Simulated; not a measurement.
# Cu3Cl3: single-point calculation

The run: single-point calculation of Cu3Cl3, multiplicity 3. Method and program: UKS HSE06 (plane-wave form)-D4/def2-TZVP.

The geometry comes from this level: r2SCAN-D4/def2-SVP.

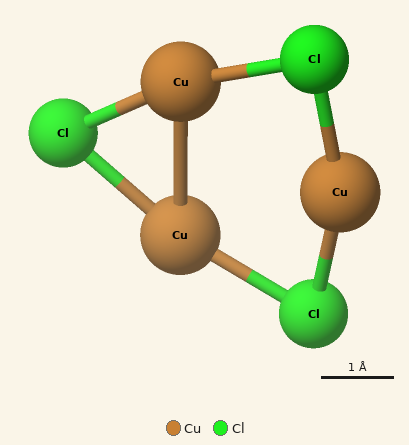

*The structure (ball-and-stick view, seen at a tilt). Sticks mark near contacts.*

Bond lengths as drawn: Cl–Cu 2.17 to 2.19 Å and Cu–Cu 2.59 Å.

## Input file
```yaml
crystal:
  periodic: [false, false, false]
  atoms:
    - {symbol: Cu, position_ang: [-0.131157, -0.225813, 1.483765]}
    - {symbol: Cu, position_ang: [0.469030, 1.348762, -0.476760]}
    - {symbol: Cu, position_ang: [-0.350493, -1.181640, -1.057168]}
    - {symbol: Cl, position_ang: [0.224235, 0.413209, -2.424443]}
    - {symbol: Cl, position_ang: [-0.758360, -2.200607, 0.823852]}
    - {symbol: Cl, position_ang: [0.546744, 1.846080, 1.650755]}
basis:
  gaussian: {orbitals: def2-TZVP, initial_orbitals: start.molden}
magnetization: {spin_polarized: true, initial_magnetization: 2}
hamiltonian: {xc: hse06, dispersion: d4}
scf: {omitted_lower_state_checks: [starts]}
output: {orbitals: {seedname: orbitals}}
```

Hardware: 4 threads of Intel Xeon, 15 GiB of memory available, shared host.

Run as:
```bash
dft run in.yaml --threads 4 --pin off --events-out ev --progress --plain --max-ram 4787MiB
```

## Log
```
Functional definition: HSE06
  name "HSE06"
  cite "Heyd, Scuseria & Ernzerhof, J. Chem. Phys. 118, 8207 (2003) doi:10.1063/1.1564060"
  cite "Krukau, Vydrov, Izmaylov & Scuseria, J. Chem. Phys. 125, 224106 (2006) doi:10.1063/1.2404663"
  cite "Heyd & Scuseria, J. Chem. Phys. 120, 7274 (2004) doi:10.1063/1.1668634"
  cite "Ernzerhof & Perdew, J. Chem. Phys. 109, 3313 (1998) doi:10.1063/1.476928"
  cite "Perdew, Burke & Ernzerhof, Phys. Rev. Lett. 77, 3865 (1996) doi:10.1103/PhysRevLett.77.3865"
  parent pbe
  parameter a = 0.25
  parameter omega = 0.11/bohr
  # The whole range is PBE's own exchange, as in plane waves. The composition of these papers is wPBEh.
  exchange = pbe_x - a*pbe_x_sr(omega) + a*exact_x_sr(omega)
  correlation = pbe_c
these checks for a lower state are left out or cut short: starts
2043 factors; integrals over basis functions are off by at most 8.5e-4 eV
90 factors; integrals over basis functions are off by at most 1.5e-6 eV
mean field evaluation 1: about -171462.2206 eV, gradient 9.6e-1 eV
mean field evaluation 2: about -171462.2259 eV, gradient 2.1e-2 eV
mean field evaluation 4: about -171462.5600 eV, gradient 6.1e-3 eV
mean field evaluation 8: about -171462.5600 eV, gradient 2.5e-5 eV
mean field evaluation 16: about -171462.5600 eV, gradient 1.8e-6 eV
mean field -171462.55998162 eV, -6301.1328578270 hartree, gradient 2.2e-6 eV, S^2 2.008040; 0 other end points of the search recorded, 0 dependent functions left out
reference -171462.56003939 eV, -6301.1328599501 hartree; 70, 68 occupied and 176, 178 virtual orbitals, 2043 factors
Total energy: -171462.84639542 eV, -6301.1433833401 hartree
Checks for a lower state left out: starts
```

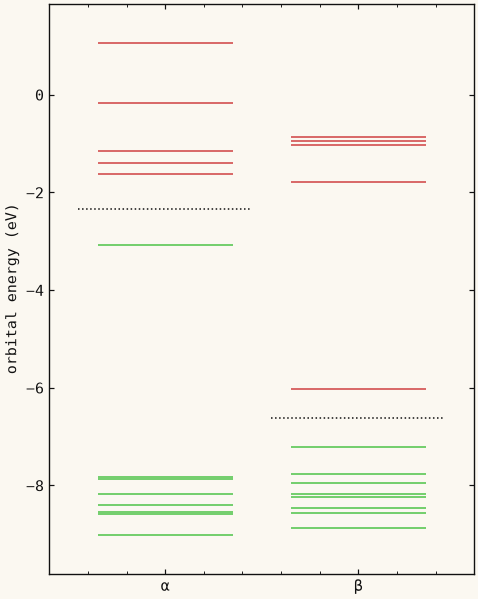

*Orbital energies near the frontier for α and β spins; the dotted line parts filled from empty levels, and levels within 0.02 eV of each other stand side by side.*

α: highest filled −3.07 eV, lowest empty −1.63 eV, 1.44 eV apart; β: highest filled −7.22 eV, lowest empty −6.02 eV, 1.20 eV apart.

## Results in brief

```csv
quantity,value
outcome,converged
total energy,−171462.8464 eV
mean-field energy,−171462.5600 eV
dispersion energy,−0.2864 eV
⟨S²⟩,2.008
SCF solution under orbital rotations,stable
HOMO (either spin),−3.07 eV
LUMO (either spin),−6.02 eV
wall time,25 s (CPU time 94 s)
peak memory,1.7 GiB
```
